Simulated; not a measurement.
# BP (F-43m): V_B-Se_P, q = 0, part 2 of 2

Wanted: the geometry of V_B-Se_P at charge 0 in BP (F-43m), and the states that it brings. We take a cell of 54 host atoms with 1 site emptied and Se put on another atom's site.

Plane-wave PAW DFT, r2SCAN; relaxation and single points of a defect supercell.

So far: Starting point; Relaxation, r2SCAN.

## (2) Relaxation, r2SCAN (continued)

Level of this step: plane-wave PAW DFT, r2SCAN; relaxation of all atoms of a defect supercell; PAW set soft_1.

Relaxation path:

```tsv
step	energy less that of the first step (eV)	largest force component (eV/Å)
1	0.0000	1.9000
2	-1.2120	0.8890
3	-1.4714	0.0308
4	-1.4714	0.0316
5	-1.4719	0.0121
```

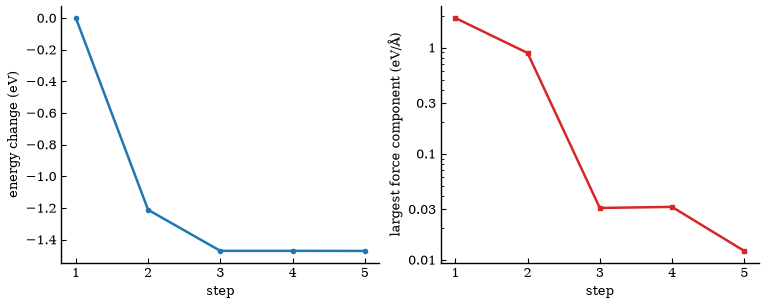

Energy and largest force along the relaxation.

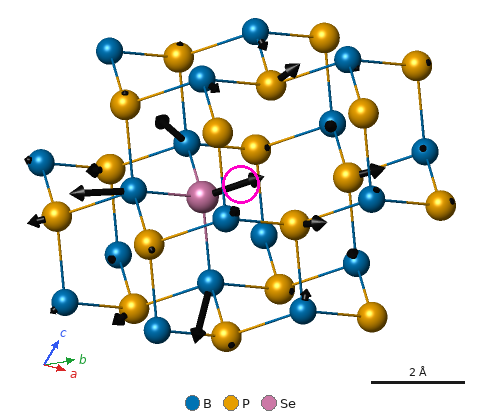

Displacements in the relaxation from the typed sites near the centre, exaggerated, the mean shift taken out; the longest in the cell stands for 0.07 Å. A ring marks the centre wherever it is empty.

The atoms that moved most (Å, from the sites as typed, ahead of the random displacement, the mean shift of all atoms taken out):

```tsv
atom	dx	dy	dz	length
Se22	0.041	0.042	0.041	0.071
B41	-0.047	0.018	-0.048	0.070
B45	-0.047	-0.047	0.019	0.069
B29	0.019	-0.047	-0.047	0.069
P24	0.023	0.023	0.011	0.035
P40	0.011	0.022	0.023	0.034
P28	0.022	0.013	0.022	0.033
P34	-0.015	-0.008	-0.015	0.023
```

The largest force component ends at 0.0121 eV/Å, within the tolerance of 0.02 eV/Å. The energy fell by 1.47 eV, counted from the randomly displaced start.

The atoms nearest to the centre after the run:

```tsv
atom	distance (Å)
Se22	0.912
P40	2.498
P28	2.499
P24	2.500
B41	2.541
B45	2.542
B29	2.543
B5	3.340
B37	3.340
B9	3.342
B25	3.343
B50	3.343
B35	3.344
P51	3.356
P36	3.357
P38	3.358
```

## (3) Levels and charges at this geometry

This run also reports how far each state near the gap is spread, and the spin density at the nuclei.

File q0_M2.point/input.yaml:

```yaml
crystal:
  checkpoint: "../q0_M2.relax.run"
  host: checkpoint
basis:
  ecutwfc: 500
  xc_grid: 2
hamiltonian:
  xc: r2scan
  pseudopotentials: { kind: paw, paw: { folder: soft_1 } }
kpoints:
  mp_grid: { grid: [2, 2, 2], shift: [0.5, 0.5, 0.5] }
magnetization:
  spin_polarized: true
  initial_magnetization: 2
  spin_locking: { lock_magnetization: hard }
scf:
  occupations: { method: fermi_dirac, width: 0.01 }
  max_iter: 80
output:
  forces: true
  eigenvalues: true
  charged_corrections:
    epsilon: 9.31
    static_epsilon: 9.42
    defect_position: [0.625, 0.291667, 0.625]
  eigenstates: { localisation: true }
  populations: true
  efg: {}
  band_densities: [{ bands: [v1, v1] }, { bands: [c1, c1] }]
  write_density: true
  write_potential: true
  volumetric_format: npy
checkpoint:
  read: "../q0_M2.relax.run"
  write: "../q0_M2.point.run"
  compress: false
  write_wavefunctions: false
  write_every: 100000
```

The run is started by

```bash
dft run input.yaml --threads 4 --pin off --max-ram 7536MiB --backend cpu --events-out ev --progress --plain --runs-dir out
```

Numbers of over 12 decimals in the logs are rounded to 6 here.

The program printed:

```text
[...]
crystal.checkpoint: the structure is that of <dir>, a `relax` run, at its step 5: its result, under r2scan at a charge of 0 e; 53 atoms read, 0 with a starting moment; crystal.structure_sha256 for this input is
[...]
Crystal: 53 atoms, lattice volume = 630.129 Å³
Basis set: ecut = 500 eV, 16049 PW (Γ), exchange–correlation on 144×144×144 points (8 copies of the dense FFT grid, shifted against one another)
Bands: 166, of which v1, the nominal top of the filled ones, is band 112 counted from 1 (111 counted from 0)
Symmetry: 1 space group operations
[...]
k-points: 4 of 8 (time reversal used)
[...]
Stability of the state it starts from, as read at its close in the collinear treatment: not read, because the mixer in use, unlike msr1, does not test its closes by its own steps (another_mixer); its run was given moments
Starting moments: Σ|m| = 2 μB on 53 of 53 sites; this step starts from the density that it was given
[...]
SCF iter   2: F=-29308.680319 eV  HF=-29308.680319 eV  |F-HF|=3.42e-10  |Δ(HF+E_count)|=  2.11e-10  Δρ=1.19e-6 (↑1.18e-6 ↓1.19e-6)  dr2=2.57e-8  dr2_τ=5.22e-11  dr2_m=4.39e-12  M=2.000 μB ∫|m|=2.112 μB  ethr=2.27e-11  ⟨swp⟩=9.0  Hψ=6325  notcnv=0
SCF 1 converged in 2 iterations: F = -29308.680319 eV  dr2 = 2.57e-8
[...]
this state was not tested for a lower state beside it, because the mixer in use, unlike msr1, does not test its closes by its own steps (another_mixer; see scf.mixing.algorithm and scf.lower_state_search)
SCF converged after 2 iterations
Magnetization: 2.0000 μB (113.0000 up, 111.0000 down)
Absolute magnetization: 2.1145 μB (∫|ρ↑−ρ↓|, with the PAW one-centre terms)
[...]
Per-site moments (μB) at R_I (Å): [(-2.527802746690014e-5, 0.809893), (0.029686, 0.810113), (0.000631666, 0.810153), [... 50 left out ...]
Free energy (F): -29308.680319 eV
[...]
Internal energy: -29308.680319 eV  (E = F + TS)
E sigma→0 (E₀):  -29308.680319 eV
Fermi energy:    9.506148 (↑ 10.302344, ↓ 9.112934) eV
[...]
--- Forces (eV/Å), atoms counted from 1 ---
  atom   1  B     -0.00071485    -0.00093115     0.00058784
  atom   2  P     -0.00041410     0.00067431    -0.00147562
  [... 2 atoms left out ...]
  atom   5  B      0.00046897    -0.00092877     0.00026006
  [... 3 atoms left out ...]
  atom   9  B      0.00005344    -0.00073914    -0.00143799
  [... 12 atoms left out ...]
  atom  22  Se     0.00671322     0.00351198     0.00256499
  [... 1 atom left out ...]
  atom  24  P     -0.01050142    -0.01211611     0.00464161
  [... 3 atoms left out ...]
  atom  28  P     -0.00300717    -0.00542909    -0.00254959
  atom  29  B      0.00841447     0.00137664     0.00396331
  [... 7 atoms left out ...]
  atom  37  B     -0.00372382     0.00265689    -0.00293510
  [... 2 atoms left out ...]
  atom  40  P      0.00358319    -0.00356807    -0.00976989
  atom  41  B      0.00297860     0.01056910     0.00527124
  [... 3 atoms left out ...]
  atom  45  B      0.00311797     0.00261951     0.00836609
  [... 8 atoms left out ...]
  max |Σ_I F_I| component: 1.05e-3 eV/Å
--- PAW observables at the nuclei: V_zz in 10²¹ V/m², potentials from the cell's mean, atoms counted from 1 ---
  [... 8 lines on atoms farther from the defect left out ...]
  atom   5  B  V_zz =    -0.150425   η = 0.6866   by run symmetry: allowed
            electrostatic potential = -325.766440 V   contact ρ = 485.083796 e/Å³   contact ρ_s (e/Å³): all electrons +0.050086, valence +0.064587
  [... 6 lines on atoms farther from the defect left out ...]
  atom   9  B  V_zz =    -0.150573   η = 0.6779   by run symmetry: allowed
[...]
atom  22  Se V_zz =   -23.428257   η = 0.0004   by run symmetry: allowed
[...]
atom  24  P  V_zz =    -0.636785   η = 0.2774   by run symmetry: allowed
[...]
atom  28  P  V_zz =    -0.643363   η = 0.1834   by run symmetry: allowed
[...]
atom  29  B  V_zz =    +0.983611   η = 0.0564   by run symmetry: allowed
[...]
atom  37  B  V_zz =    -0.150978   η = 0.6826   by run symmetry: allowed
[...]
atom  40  P  V_zz =    -0.637509   η = 0.2669   by run symmetry: allowed
[...]
atom  41  B  V_zz =    +0.982610   η = 0.0589   by run symmetry: allowed
[...]
atom  45  B  V_zz =    +0.983662   η = 0.0566   by run symmetry: allowed
[...]
--- Band table (eV; the first three rows and the last of 8) ---
[...]
[... further k-points left out ...]
--- Löwdin populations: 53 sites ---
  site symbol       q [e]    m [muB]
     0      B      3.6336    -0.0006
     1      P      4.2889     0.0569
  [... 2 atoms left out ...]
     4      B      3.6294     0.0200
  [... 3 atoms left out ...]
     8      B      3.6296     0.0199
  [... 12 atoms left out ...]
    21     Se     15.5273     0.0445
  [... 1 atom left out ...]
    23      P      4.5443     0.4626
  [... 3 atoms left out ...]
    27      P      4.5462     0.4596
    28      B      3.5695     0.0292
  [... 7 atoms left out ...]
    36      B      3.6295     0.0198
  [... 2 atoms left out ...]
    39      P      4.5447     0.4620
    40      B      3.5697     0.0290
  [... 3 atoms left out ...]
    44      B      3.5696     0.0292
  [... 8 atoms left out ...]
  spilling = 0.007927 (of n_electrons = 224.000000)
--- Band densities, each state counted as filled ---
  window                                       electrons  max residual (eV)  cut levels
  bands: [v1, v1]                    1.000000 + 1.000000             6.2e-5           1
  bands: [c1, c1]                    1.000000 + 1.000000             4.1e-5           1
```

Elapsed: 67 s, on 4 threads of Arm Neoverse V1, shared host; peak memory 3.1 GiB; 4.3 min of CPU time.

From eigenstates.tsv, first k-point; energies on the run's zero. The participation number counts the atoms that a state is spread over, of 53; bands count from 0.

```tsv
spin	band	energy (eV)	occupation	participation	largest share on	share
down	105	7.871	1.00	45.1	P53	0.03
down	106	7.872	1.00	45.1	B13	0.03
down	107	7.902	1.00	40.8	Se22	0.05
down	108	8.638	1.00	44.9	B1	0.03
down	109	8.638	1.00	44.9	B31	0.03
down	110	8.683	1.00	15.8	Se22	0.18
down	111	10.396	0.00	9.2	P40	0.24
down	112	10.396	0.00	9.2	P28	0.28
down	113	11.069	0.00	49.1	P14	0.03
down	114	11.152	0.00	50.3	P24	0.04
down	115	11.153	0.00	50.3	P28	0.04
up	107	7.819	1.00	44.0	P30	0.04
up	108	8.432	1.00	21.3	Se22	0.16
up	109	8.500	1.00	38.3	P24	0.07
up	110	8.501	1.00	38.3	P28	0.07
up	111	9.624	1.00	11.3	P24	0.20
up	112	9.626	1.00	11.2	P28	0.25
up	113	11.025	0.00	49.6	P14	0.03
up	114	11.086	0.00	52.1	P53	0.03
up	115	11.087	0.00	52.1	P44	0.02
up	116	11.362	0.00	47.1	P6	0.03
up	117	11.363	0.00	47.1	P36	0.03
```

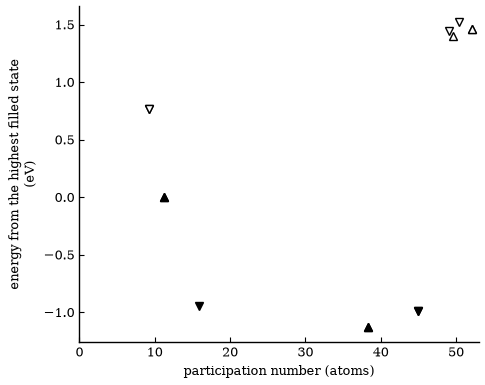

States next to the filling edge at the first k-point: energy against spread. Filled marks are occupied, open marks empty; triangles up and down are the spins.

Under r2SCAN at the first k-point of a 2×2×2 shifted mesh, the highest filled state is spin up, spread over 11 of 53 atoms, and the lowest empty one, 0.77 eV above it, is spin down, spread over 9 of 53 atoms.

Löwdin populations of the atoms near the centre, and their excess over far atoms of the same element, which can also hold differences between inequivalent host sites (the log counts sites from 0):

```tsv
atom	distance from the centre (Å)	electrons	excess
Se22	0.91	15.527	-
P40	2.50	4.545	0.252
P28	2.50	4.546	0.254
P24	2.50	4.544	0.252
B41	2.54	3.570	-0.066
B45	2.54	3.570	-0.066
B29	2.54	3.570	-0.066
B5	3.34	3.629	-0.006
```

The largest moments in the atoms' spheres: P24 0.16, P40 0.16, P28 0.16, P2 0.03, P32 0.03, P16 0.03 μB.

Isotropic hyperfine couplings from the contact spin densities (Fermi contact term with core polarisation, no dipolar part), the largest:

```tsv
atom	isotope	distance from the centre (Å)	contact spin density (e/Å³)	A (MHz)
P28	31P	2.50	2.64	354.6
P40	31P	2.50	2.64	354.0
P24	31P	2.50	2.63	353.5
P2	31P	5.16	0.459	61.6
P32	31P	5.16	0.459	61.5
P16	31P	5.16	0.458	61.5
P20	31P	4.07	0.229	30.8
P4	31P	4.07	0.229	30.7
P34	31P	4.07	0.228	30.5
P18	31P	5.17	0.0450	6.0
```

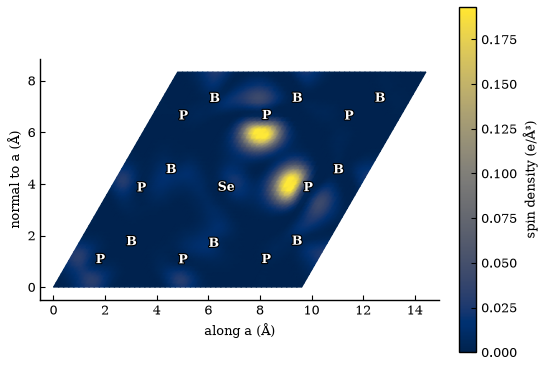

Spin density in the ac plane at fractional y = 0.292, through the centre, with atoms of P and B and Se within 0.45 Å of it.

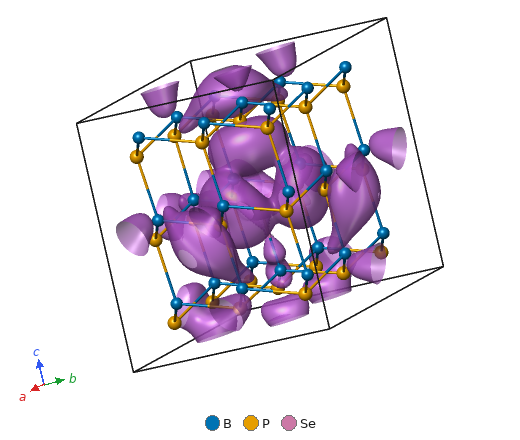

Surface of spin density = 0.01 e/Å³, which holds about 70 % of the integral of its size.

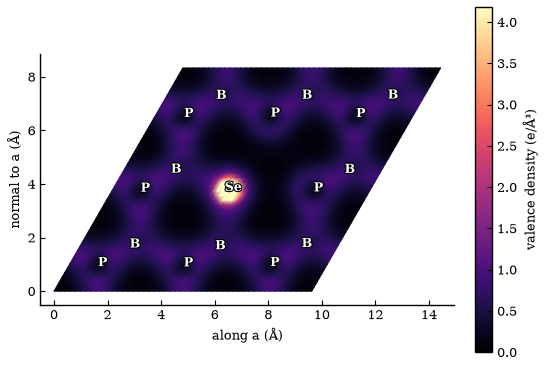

Valence density in the ac plane at fractional y = 0.292, through the centre, with atoms of P and B and Se within 0.45 Å of it. It is the smooth field of the valence electrons, not physical close to the nuclei.

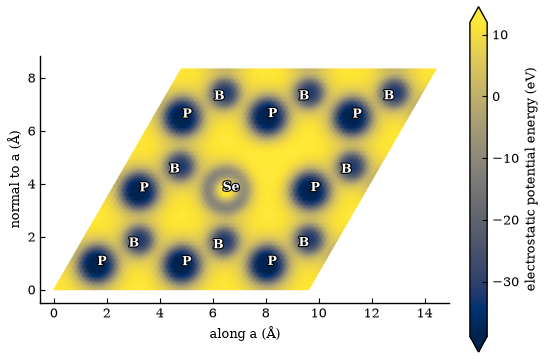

Electrostatic potential energy in the ac plane at fractional y = 0.292, through the centre, with atoms of P and B and Se within 0.45 Å of it. With pseudopotentials it is smooth inside the atoms' cores, unlike the true potential.

From the caveats of place-levels on the r2SCAN run of this state at a 2×2×2 shifted mesh, each cut to its opening words:

- charge 0 (2 μB): its moments are held at its close (magnetization.spin_locking), by a field of 0.120 eV a Bohr magneton, and its energy and levels are of the state that this [...]
- charge 0 (2 μB): flagged: stability check not made

## (4) Results

```
charge                                                                 : 0
total moment                                                           : 2.00 μB, locked in the input
energy over the lowest state of this charge, uncorrected               : 0.32 eV
energy gained in the first finished relaxation of this state as set up : 1.47 eV, from the randomly displaced start
largest displacement from the ideal sites                              : 0.07 Å
atoms nearest to the centre                                            : Se 0.91, P 2.50, P 2.50, P 2.50, B 2.54, B 2.54, B 2.54 Å
highest filled state at the first k-point                              : spin up, spread over 11 of 53 atoms
lowest empty state at the first k-point                                : 0.77 eV above it, spin down, spread over 9 of 53 atoms
largest contact hyperfine coupling                                     : 355 MHz (31P, P28)
```

At charge 0 the cell relaxes by 1.47 eV from its start (a figure that depends in part on that start) in its first finished relaxation; after the last one (r2SCAN) atoms stand up to 0.07 Å from the ideal sites; at the first k-point the highest filled state is spread over 11 of 53 atoms and the lowest empty one lies 0.77 eV above it. place-levels (r2SCAN) holds charge 0 at 0 μB (lowest) and 2 μB (0.32 eV over the lowest), and puts (+1/0) at -0.09 eV and (0/−1) at 0.91 eV above the valence top, with a gap of 1.41 eV. Another run of this charge, with another spin or start, lies 0.32 eV lower under r2SCAN at a 2×2×2 shifted mesh, so this is not the ground state. The energy fell by 1.472 eV from the randomly displaced start; against the sites as typed, Se22 ends farthest off, by 0.07 Å, once the mean shift is taken out. Keep in mind: r2SCAN makes the gap too small and tends to spread out bound carriers.

[Logs are printed without paths, hosts, clocks, repeated set-up lines and the standing remarks that a program may print on its own settings, such as how far it seeks lower states.]

[Hosts, paths, dates, database ids (printed as entryN), source tags and the programs' standing remarks are cut or masked in the printed files.]

[A defect's name tells the site on which it was built; relaxed atoms can leave that site.]

[For some hosts the program warned that the k-mesh of the response run may be too coarse for force constants and the static dielectric constant; such warnings are not shown here.]
